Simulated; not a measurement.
## Run report: Eu$_{2}$PI, geometry relaxation (part 2 of 2)

Continued. System: Eu$_{2}$PI (4 atoms in the cell). Method: DFT r2SCAN + D3(BJ) with three-body term+U, scalar-relativistic, plane waves, PAW, Ueff = 4 eV on Eu f, spin-polarised; cutoff 500 eV, 6×6×6 k-mesh, Gaussian smearing of 0.05 eV, collinear spins. The structure derives from an entry of the Crystallography Open Database.

Geometry of the input (Å; fractional positions):
```
2.2153  1.2790  7.7589
-2.2153  1.2790  7.7589
0.0000  -2.5580  7.7589
Eu 0.2323  0.2323  0.2323
Eu 0.7677  0.7677  0.7677
P  0.5000  0.5000  0.5000
I  -0.0000  -0.0000  -0.0000
```

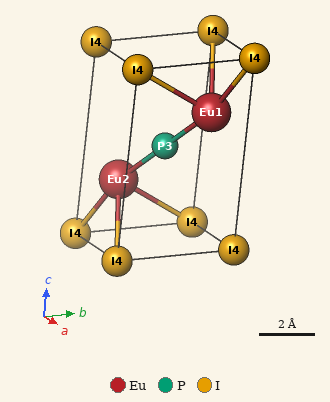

*The geometry at step 2 of the log (ball-and-stick view of the reduced cell, seen slightly off an axis; atoms are numbered from 1 in the order of the input).*

Log, continued
```
SCF iter   1: F=-25854.567623 eV  HF=-25854.564604 eV  |F-HF|=3.02e-3  |Δ(HF+E_count)|=         —  Δρ=1.56e-3 (↑1.56e-3 ↓1.56e-3)  dr2=3.16e-4  dr2_τ=2.31e-4  dr2_m=2.86e-3  M=0.000 μB ∫|m|=14.340 μB  β_m=0.30  ethr=5.60e-7  ⟨swp⟩=2.9  Hψ=11628  notcnv=0
preconditioner: auto → Resta (q_TF=auto, 2.365 Å⁻¹)  ε∞=3.7  [insulator: Δε(μ)=1.235 eV  Ē_g=12.843 eV  σ=0.050 eV  W_gap=1.00  n_scr=28 (ndim 8)  ℏωp=21.0 eV  f_vac=0.016  D(μ)=0.00/eV (n_scr^D=0)  ε∞_Penn≈3.7]
spin=Collinear: Resta preconditioning applied to the charge; magnetization (m = ρ↑ − ρ↓) channel mixes plain (no charge-response kernel on spin).
SCF iter   2: F=-25854.568026 eV  HF=-25854.566627 eV  |F-HF|=1.40e-3  |Δ(HF+E_count)|=   2.02e-3  Δρ=1.15e-3 (↑1.15e-3 ↓1.15e-3)  dr2=8.10e-5  dr2_τ=1.92e-5  dr2_m=1.57e-3  M=0.000 μB ∫|m|=14.340 μB  β_m=0.30  ethr=5.60e-7  ⟨swp⟩=2.0  Hψ=4238  notcnv=0  κ⁻¹=1.0e0(r=1)
SCF iter   3: F=-25854.568257 eV  HF=-25854.567950 eV  |F-HF|=3.08e-4  |Δ(HF+E_count)|=   1.32e-3  Δρ=5.04e-4 (↑5.04e-4 ↓5.04e-4)  dr2=6.88e-6  dr2_τ=5.25e-6  dr2_m=3.05e-4  M=0.000 μB ∫|m|=14.341 μB  β_m=0.30  ethr=1.45e-7  ⟨swp⟩=3.0  Hψ=4542  notcnv=0  κ⁻¹=1.9e-1(r=2)
SCF iter   4: F=-25854.568251 eV  HF=-25854.568252 eV  |F-HF|=1.57e-6  |Δ(HF+E_count)|=   3.03e-4  Δρ=8.92e-5 (↑8.92e-5 ↓8.92e-5)  dr2=1.40e-5  dr2_τ=4.14e-7  dr2_m=7.45e-6  M=0.000 μB ∫|m|=14.341 μB  β_m=0.30  ethr=1.23e-8  ⟨swp⟩=3.0  Hψ=5399  notcnv=0  κ⁻¹=6.8e-3(r=3)
SCF iter   5: F=-25854.568259 eV  HF=-25854.568259 eV  |F-HF|=1.46e-7  |Δ(HF+E_count)|=   6.96e-6  Δρ=2.13e-5 (↑2.13e-5 ↓2.13e-5)  dr2=3.44e-7  dr2_τ=3.62e-8  dr2_m=4.43e-7  M=0.000 μB ∫|m|=14.341 μB  β_m=0.30  ethr=1.23e-8  ⟨swp⟩=2.0  Hψ=4312  notcnv=0  κ⁻¹=2.0e-4(r=4)
SCF iter   6: F=-25854.568260 eV  HF=-25854.568259 eV  |F-HF|=1.28e-7  |Δ(HF+E_count)|=   1.42e-7  Δρ=1.14e-5 (↑1.14e-5 ↓1.14e-5)  dr2=1.45e-7  dr2_τ=8.55e-9  dr2_m=1.21e-7  M=0.000 μB ∫|m|=14.341 μB  β_m=0.30  ethr=6.15e-10  ⟨swp⟩=2.0  Hψ=4504  notcnv=0  κ⁻¹=5.6e-5(r=5)
SCF iter   7: F=-25854.568260 eV  HF=-25854.568260 eV  |F-HF|=5.03e-9  |Δ(HF+E_count)|=   1.80e-7  Δρ=1.68e-6 (↑1.68e-6 ↓1.68e-6)  dr2=2.07e-8  dr2_τ=1.69e-10  dr2_m=7.61e-10  M=0.000 μB ∫|m|=14.341 μB  ethr=5.60e-11  ⟨swp⟩=9.3  Hψ=16901  notcnv=0
SCF 3 converged in 7 iterations: F = -25854.568260 eV  dr2 = 2.07e-8
relax step   3: F+E_penalty+E_count = -25854.56825967 eV  Δ(F+E_penalty+E_count) = -8.627e-5 eV  max|allowed force component| = 4.485e-3 eV/Å  Δτ_max = 0.0027 Å  P = -0.440 GPa  Ω = 131.903 Å³  fix = [volume]  reactions: volume -0.440 GPa  (7 SCF iters, dr2 threshold 3.14e-8 eV, accepted)
Initial wavefunctions: pseudopotential atomic-orbital guess (no wavefunctions were taken with the density)
iter 1 solved again at ethr=3.12e-7 eV; its pass at ethr=3.10e-3 eV (dr2=1.75e-4 eV) is discarded
SCF iter   1: F=-25854.568324 eV  HF=-25854.568300 eV  |F-HF|=2.40e-5  |Δ(HF+E_count)|=         —  Δρ=1.95e-5 (↑1.95e-5 ↓1.95e-5)  dr2=5.86e-8  dr2_τ=1.24e-8  dr2_m=4.83e-9  M=0.000 μB ∫|m|=14.341 μB  β_m=0.30  ethr=3.12e-7  ⟨swp⟩=5.5  Hψ=22997  notcnv=0
eigensolver tolerance schedule: the retry pair's looser diagonalisation over-reported the residual by 2980.27 of it (diagonalisation noise at 0.43 of the residual, at the tolerance the schedule requests for it); recorded, not acted on — ethr = c·dr2/N_el stays at c = 1.0e-1
preconditioner: auto → Resta (q_TF=auto, 2.365 Å⁻¹)  ε∞=3.7  [insulator: Δε(μ)=1.236 eV  Ē_g=12.843 eV  σ=0.050 eV  W_gap=1.00  n_scr=28 (ndim 8)  ℏωp=21.0 eV  f_vac=0.016  D(μ)=0.00/eV (n_scr^D=0)  ε∞_Penn≈3.7]
spin=Collinear: Resta preconditioning applied to the charge; magnetization (m = ρ↑ − ρ↓) channel mixes plain (no charge-response kernel on spin).
SCF iter   2: F=-25854.568273 eV  HF=-25854.568265 eV  |F-HF|=7.72e-6  |Δ(HF+E_count)|=   3.52e-5  Δρ=1.37e-5 (↑1.37e-5 ↓1.37e-5)  dr2=3.21e-8  dr2_τ=7.58e-8  dr2_m=2.32e-9  M=0.000 μB ∫|m|=14.341 μB  β_m=0.30  ethr=1.05e-10  ⟨swp⟩=3.9  Hψ=6600  notcnv=0  κ⁻¹=1.0e0(r=1)
SCF iter   3: F=-25854.568273 eV  HF=-25854.568270 eV  |F-HF|=2.94e-6  |Δ(HF+E_count)|=   4.84e-6  Δρ=8.38e-6 (↑8.38e-6 ↓8.38e-6)  dr2=1.45e-8  dr2_τ=2.80e-8  dr2_m=9.69e-10  M=0.000 μB ∫|m|=14.341 μB  β_m=0.30  ethr=5.73e-11  ⟨swp⟩=2.0  Hψ=3871  notcnv=0  κ⁻¹=1.8e-1(r=2)
SCF iter   4: F=-25854.568273 eV  HF=-25854.568273 eV  |F-HF|=3.43e-9  |Δ(HF+E_count)|=   2.98e-6  Δρ=6.28e-7 (↑6.28e-7 ↓6.27e-7)  dr2=1.55e-9  dr2_τ=7.37e-11  dr2_m=5.16e-11  M=0.000 μB ∫|m|=14.341 μB  β_m=0.30  ethr=2.59e-11  ⟨swp⟩=2.0  Hψ=4160  notcnv=0  κ⁻¹=6.7e-3(r=3)
SCF iter   5: F=-25854.568273 eV  HF=-25854.568273 eV  |F-HF|=1.58e-8  |Δ(HF+E_count)|=   1.22e-8  Δρ=7.35e-7 (↑7.35e-7 ↓7.35e-7)  dr2=7.00e-10  dr2_τ=1.85e-10  dr2_m=1.76e-11  M=0.000 μB ∫|m|=14.341 μB  β_m=0.30  ethr=1.14e-12  ⟨swp⟩=10.2  Hψ=11618  notcnv=0  κ⁻¹=2.1e-3(r=4)
SCF iter   6: F=-25854.568273 eV  HF=-25854.568273 eV  |F-HF|=3.43e-9  |Δ(HF+E_count)|=   1.28e-8  Δρ=2.89e-7 (↑2.89e-7 ↓2.89e-7)  dr2=7.43e-11  dr2_τ=3.01e-11  dr2_m=3.39e-12  M=0.000 μB ∫|m|=14.341 μB  ethr=1.14e-12  ⟨swp⟩=4.1  Hψ=7808  notcnv=0
SCF 4 converged in 6 iterations: F = -25854.568273 eV  dr2 = 7.43e-11
relax step   4: F+E_penalty+E_count = -25854.56827288 eV  Δ(F+E_penalty+E_count) = -1.321e-5 eV  max|allowed force component| = 4.469e-3 eV/Å  Δτ_max = 0.0000 Å  P = -0.440 GPa  Ω = 131.903 Å³  fix = [volume]  reactions: volume -0.440 GPa  stress off target by 2.34e-2 GPa on what of the cell is left free  SCF on the basis re-selected at this cell (its energy is not comparable with the rows above)  (6 SCF iters)
```

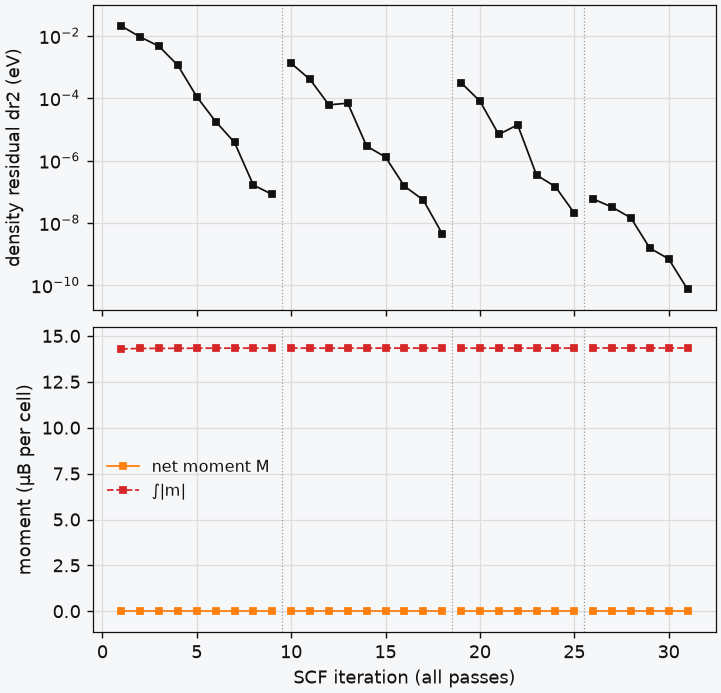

*Convergence of the self-consistent field: density residual dr2 and magnetic moment against the SCF iteration. The dotted lines part the SCF passes of the relaxation: geometry steps, rejected trials and re-solves on a re-selected basis.*

The passes take 9, 9, 7 and 6 iterations. The net moment stays at 0.0 μB per cell.

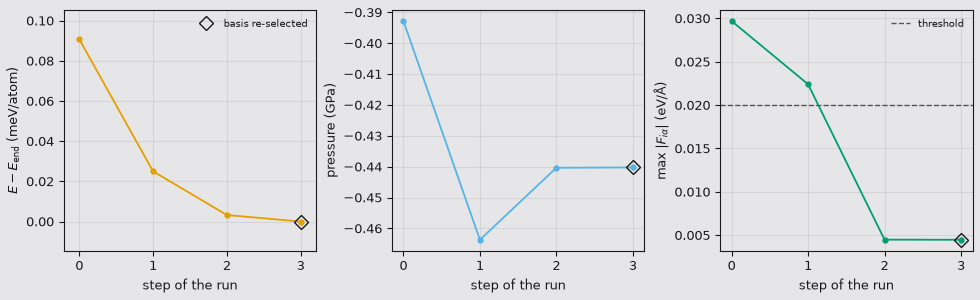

*Progress of the relaxation, step by step (the first geometry is step 0 here and step 1 in the log).*

After 2 geometry steps the energy has fallen by 0.1 meV per atom. The largest force component goes from 0.03 to 0.0045 eV/Å. The pressure goes from −0.39 to −0.44 GPa. The largest moves relative to the cell, 0.004 Å, are those of Eu1 and Eu2. P and I stay in place. Distances before and after: Eu1–I4 3.475 → 3.469 Å. The space group stays R-3m (No. 166). A last SCF at the same geometry on a re-selected plane-wave basis shifts the energy by next to nothing (0.0 meV per atom). (Atoms are counted from 1 in the order of the input.)

```
basis re-selected at this cell: Δ(F+E_penalty+E_count) = -1.321e-5 eV, ΔP = +0.000 GPa vs the last step (what re-selecting the basis moved, of the pressure what is left beyond the Pulay correction that the steps carried, after the strain that the cell walked since its last selection, with what the two solves' SCF thresholds leave and, on support functions, any second-order correction that the steps lacked; it is no measure of the basis error at this ecutwfc). This SCF's stress stands 2.34e-2 GPa from its target on what of the cell is left free (relax.cell.stress_tol is 2.00e-1 GPa) and its largest allowed force component is 4.47e-3 eV/Å (relax.f_tol is 2.00e-2 eV/Å): within both
SCF converged after 6 iterations
Stability not checked: this state was not tested for a lower state beside it, because the mixer in use, unlike msr1, does not test its closes by its own steps (another_mixer; see scf.mixing.algorithm and scf.lower_state_search)
Magnetization: 0.0000 μB (28.0000 up, 28.0000 down)
Absolute magnetization: 14.3417 μB (∫|ρ↑−ρ↓|, with the PAW one-centre terms)
Spin contamination: 7.0394 ħ² per cell (⟨S²⟩ above its minimum at these occupations)
Per-site moments (μB) at R_I (Å): [(6.910468364671808, 1.2304809288023204), (-6.910468318175809, 1.2304808713419313), (-1.0048991780583176e-8, 1.2304808713419313), (-4.970347758201552e-9, 1.4310792981153757)]
Free energy (F): -25854.568273 eV
Harris-Foulkes:  -25854.568273 eV  (|F-HF|=3.43e-9)
Internal energy: -25854.568273 eV  (E = F + TS)
E sigma→0 (E₀):  -25854.568273 eV
Fermi energy:    8.958672 eV
--- Per-component energies (eV) ---
  E_band       = -457.265339
  E_kinetic    = 957.409536
  E_local      = -6243.575547  (includes V_loc(G=0)·N_el)
  E_nonlocal   = 905.106737
  E_hartree    = 2729.451149
  E_xc         = -519.474723
  E_vxc        = -652.667270  (∫ρ·V_xc dr)
  E_hubbard    = 0.144483  (on-site DFT+U / exact-exchange correction)
  E_vhub       = -27.656274  (the Hubbard potential's part of the band-sum identity)
  E_paw        = -18239.396878  (= ΣΔE_a)
  E_vpaw       = -891.658935  (= ΣTr[D̂ρ^β])
  E_aug_tail   = -0.000026  (compensation charges beyond the density's cutoff)
  E_vtau       = 36.874241  (kinetic-family band-sum trace: ∫τ·v_τ [+ j·A + Jᵃ·Aᵃ] dr)
  E_ewald      = -5444.217638
  E_disp       = -0.559064  (pairwise vdW)
  E_core_change = 0.543698  (= ΣΔE_core)
  E_smearing   = -0.000000  (= −TS)
  E_closure    = -0.000000  (closes the sum)
  Σ components = -25854.568273   (vs F -25854.568273, Δ=0.00e0)
--- Forces (eV/Å), atoms counted from 1 ---
  atom   1  Eu     0.00000000    -0.00000000     0.00446822
  atom   2  Eu     0.00000000     0.00000000    -0.00446900
  atom   3  P      0.00000000    -0.00000000     0.00000072
  atom   4  I      0.00000000    -0.00000000     0.00000008
  max |Σ_I F_I| component: 2.11e-8 eV/Å
--- Stress (GPa, compression-positive) ---
       -0.451924       0.000000      -0.000000
        0.000000      -0.451924      -0.000000
       -0.000000      -0.000000      -0.416867
  P = ⅓ Tr σ = -0.4402 GPa (-4.402 kbar)
--- Band table (eV; the first three rows and the last of 64) ---
  k-point 0 ↑: bands = ["-38.4106", "-38.4106", "-38.4094", "-38.3970", "-38.3970", "-32.9004", "-29.1572", "-11.2548", "-11.1094", "-11.1094", "-8.6241", "-8.4073", "-8.4073", "-5.6455", "-0.3202", "3.8887", "5.3508", "5.3508", "7.0602", "7.3579", "7.3579", "7.7705", "7.8071", "7.8071", "7.8788", "8.0504", "8.3411", "8.3411", "10.9509", "11.2816", "11.2878", "11.2878", "12.1808", "12.1808", "12.7100", "13.4678", "14.0464", "14.0464", "15.4250", "15.4250", "16.3388", "16.4753", "16.4753"]
  k-point 1 ↑: bands = ["-38.4107", "-38.4106", "-38.4094", "-38.3970", "-38.3969", "-32.8994", "-29.1555", "-11.2451", "-11.1432", "-11.1165", "-8.6068", "-8.4649", "-8.4179", "-5.5859", "-0.2482", "4.0406", "4.8831", "5.2585", "7.0554", "7.1377", "7.3764", "7.7839", "7.8000", "7.8107", "7.8599", "7.9799", "8.0945", "8.2738", "10.8623", "11.5167", "11.7674", "11.7887", "12.3473", "12.4078", "13.0115", "13.7038", "13.9546", "14.5915", "14.9799", "15.6791", "15.8217", "16.4851", "16.8658"]
  k-point 2 ↑: bands = ["-38.4107", "-38.4106", "-38.4093", "-38.3970", "-38.3967", "-32.8972", "-29.1522", "-11.2279", "-11.2074", "-11.1307", "-8.5867", "-8.5581", "-8.4388", "-5.4744", "-0.0855", "4.0433", "4.2967", "5.0780", "6.7046", "7.2646", "7.4199", "7.7959", "7.7999", "7.8075", "7.8371", "7.8796", "7.9828", "8.1902", "10.4019", "11.7003", "12.0211", "12.5829", "12.6264", "13.2563", "13.6049", "14.0655", "14.4268", "15.1585", "15.2963", "15.7437", "16.0321", "16.7383", "17.6540"]
  k-point 31 ↓: bands = ["-38.4106", "-38.4106", "-38.4094", "-38.3970", "-38.3970", "-32.9004", "-29.1572", "-11.2526", "-11.1094", "-11.1094", "-8.6359", "-8.4073", "-8.4073", "-5.6203", "-0.3936", "4.2518", "5.3850", "5.3850", "6.4527", "7.3456", "7.3456", "7.7680", "7.8063", "7.8063", "7.8789", "7.9010", "8.1682", "8.1682", "11.0244", "11.5989", "11.5989", "12.0246", "12.8851", "12.8851", "13.1115", "13.2868", "13.2868", "13.5862", "14.4484", "14.4484", "15.8408", "16.9817", "17.5925"]
Occupation matrices written to [file]
--- Relaxed structure (3 steps of the walk, 3 accepted, 1 SCFs on fresh bases) ---
  F+E_penalty+E_count = -25854.56827288 eV   max|allowed force component| = 4.469e-3 eV/Å   (the final SCF, on the basis selected at the relaxed cell)
  cell:  # Å, volume = 131.9026 Å³
    - [2.219616984563849, 1.2814964635192019, 7.728703639945768]
    - [-2.219616984563849, 1.2814964635192019, 7.728703639945768]
    - [1.6274680917815414e-33, -2.5629929270882097, 7.7287036399375095]
  atoms:
    - { symbol: Eu, position: [0.2324901961847162, 0.2324901961847162, 0.23249019618471617] }
    - { symbol: Eu, position: [0.7675098086593041, 0.7675098086593041, 0.7675098086593042] }
    - { symbol: P, position: [0.49999999655078725, 0.49999999655078725, 0.49999999655078725] }
    - { symbol: I, position: [-1.294807656407866e-9, -1.294807656407866e-9, -1.2948076564078668e-9] }
--- Löwdin populations: 4 sites ---
  site symbol       q [e]    m [muB]
     0     Eu     16.7059     7.1179
     1     Eu     16.7059    -7.1179
     2      P      5.4688    -0.0000
     3      I     17.0465    -0.0000
  spilling = 0.001300 (of n_electrons = 56.000000)
```

File populations.tsv
```
# site	symbol	l	j	q_up	q_dn
# orbitals = lowdin
# n_electrons = 56.000000
# spilling = 0.001300
# projection_atom_Eu: [Kr 4d10] 4f7 5s2 5p6 5d0 6s2
# projection_atom_P: [Ne] 3s2 3p3
# projection_atom_I: [Kr] 4d10 5s2 5p5
0	Eu	0_5S	-	0.981553	0.985323
0	Eu	0_6S	-	0.214177	0.182484
0	Eu	1_5P	-	2.991083	2.985378
0	Eu	2_5D	-	0.747130	0.626123
0	Eu	3_4F	-	6.977977	0.014710
1	Eu	0_5S	-	0.985323	0.981553
1	Eu	0_6S	-	0.182484	0.214177
1	Eu	1_5P	-	2.985378	2.991083
1	Eu	2_5D	-	0.626124	0.747130
1	Eu	3_4F	-	0.014710	6.977977
2	P	0_3S	-	0.702540	0.702540
2	P	1_3P	-	2.031882	2.031882
3	I	0_5S	-	0.899490	0.899490
3	I	1_5P	-	2.624670	2.624670
3	I	2_4D	-	4.999077	4.999077
```

Trajectory as extended XYZ (Å, eV, eV/Å), 4 frames, from step=1 to step=4
```
4
Lattice="2.2153 1.2790 7.7589 -2.2153 1.2790 7.7589 0.0000 -2.5580 7.7589" Properties=species:S:1:pos:R:3:forces:R:3 step=1 energy=-25854.56791 pressure_GPa=-0.39
Eu    0.0000    0.0000    5.4074    0.0000   0.0000   0.0297
Eu    0.0000    0.0000   17.8693    0.0000   0.0000  -0.0297
P     0.0000    0.0000   11.6383    0.0000   0.0000   0.0000
I     0.0000    0.0000    0.0000    0.0000   0.0000   0.0000
4
Lattice="2.2176 1.2803 7.7431 -2.2176 1.2803 7.7431 0.0000 -2.5606 7.7431" Properties=species:S:1:pos:R:3:forces:R:3 step=2 energy=-25854.56817 pressure_GPa=-0.46
Eu    0.0000    0.0000    5.4032    0.0000   0.0000  -0.0224
Eu    0.0000    0.0000   17.8260    0.0000   0.0000   0.0224
P     0.0000    0.0000   11.6146    0.0000   0.0000   0.0000
I     0.0000    0.0000    0.0000    0.0000   0.0000   0.0000
4
Lattice="2.2196 1.2815 7.7287 -2.2196 1.2815 7.7287 0.0000 -2.5630 7.7287" Properties=species:S:1:pos:R:3:forces:R:3 step=3 energy=-25854.56826 pressure_GPa=-0.44
Eu    0.0000    0.0000    5.3905    0.0000   0.0000   0.0045
Eu    0.0000    0.0000   17.7956    0.0000   0.0000  -0.0045
P     0.0000    0.0000   11.5931    0.0000   0.0000   0.0000
I     0.0000    0.0000    0.0000    0.0000   0.0000   0.0000
4
Lattice="2.2196 1.2815 7.7287 -2.2196 1.2815 7.7287 0.0000 -2.5630 7.7287" Properties=species:S:1:pos:R:3:forces:R:3 step=4 energy=-25854.56827 pressure_GPa=-0.44
Eu    0.0000    0.0000    5.3905    0.0000   0.0000   0.0045
Eu    0.0000    0.0000   17.7956    0.0000   0.0000  -0.0045
P     0.0000    0.0000   11.5931    0.0000   0.0000   0.0000
I     0.0000    0.0000    0.0000    0.0000   0.0000   0.0000
```

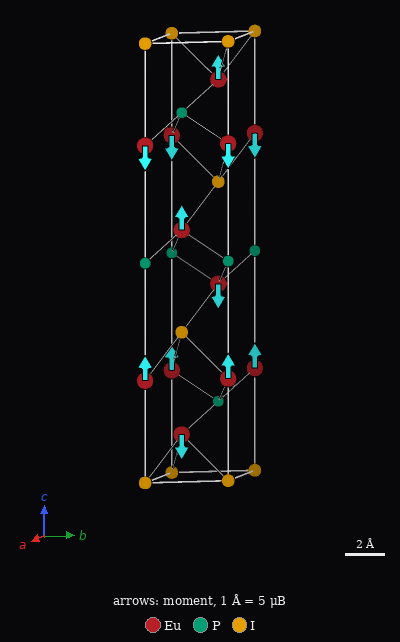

*Magnetic moments of the sites as teal arrows (ball-and-stick view of the cell 3 times as large as that of the calculation, set on its symmetry axes, seen slightly off an axis); small moments hardly show. The run is collinear, so the axis drawn is arbitrary.*

Site moments: Eu1 (6.91 μB); Eu2 (−6.91 μB). They are counted near the atoms and needn't add up to the moment of the cell. Atoms are counted from 1 in the order of the input.

Summary

```csv
quantity,value
outcome,converged
space group (tolerance 0.01 Å),R-3m (166)
electrons treated,56
free energy,−25854.5683 eV
dispersion energy,−0.5591 eV
Fermi energy,8.959 eV
gap on the k-point mesh,1.24 eV
net moment of the cell,0.00 μB
integrated absolute moment,14.34 μB
pressure,−0.44 GPa
final volume,131.90 Å³
largest force (length of the vector) at the end,0.004 eV/Å
final cell,"a = 8.143 Å, b = 8.143 Å, c = 8.143 Å, α = 31.64°, β = 31.64°, γ = 31.64°"
wall time,1.8 min (CPU time 7.1 min)
peak memory,1.1 GiB
```

DFT+U on an f shell has many self-consistent states, and spin–orbit coupling is left out here.

Hardware: 4 threads of Arm Neoverse V1. The host was shared, and the program was a development build.
